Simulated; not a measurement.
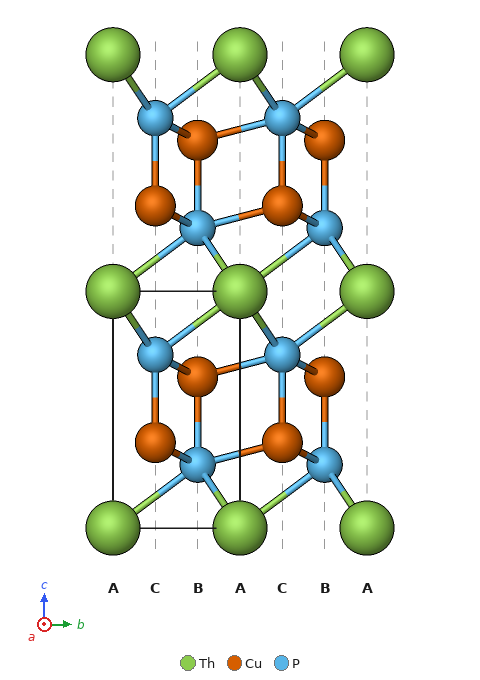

Projection along an edge of the hexagonal mesh, stacking direction c upwards. The dashed lines mark the three columns A (0, 0), B (1/3, 2/3) and C (2/3, 1/3). The sequence starts with the first layer at or above the cell's origin.

System ThCu2P2; source of the atomic positions: the geometry relaxed at fixed volume with DFT PBE, scalar-relativistic, plane waves, PAW.

Question: Give the sequence of layers in one repeat, with element and column.

Answer: Th(A) – P(B) – Cu(C) – Cu(B) – P(C) (five layers in 6.49 Å).

Question: How are the P layers alone stacked?

Answer: P layers alone: BC, the hexagonal close-packed type.

Question: Which positions between or in the P layers do the other atoms fill?

Answer: Cu: two tetrahedral sites; Th: one octahedral site (per hexagonal cell).

Timing: a run of the PBE fixed-volume relaxation behind this (5 atoms in its input) took 7.4 s of wall time on 4 threads of Arm Neoverse V2. The host was shared, so the time is rough. The program was a development build.
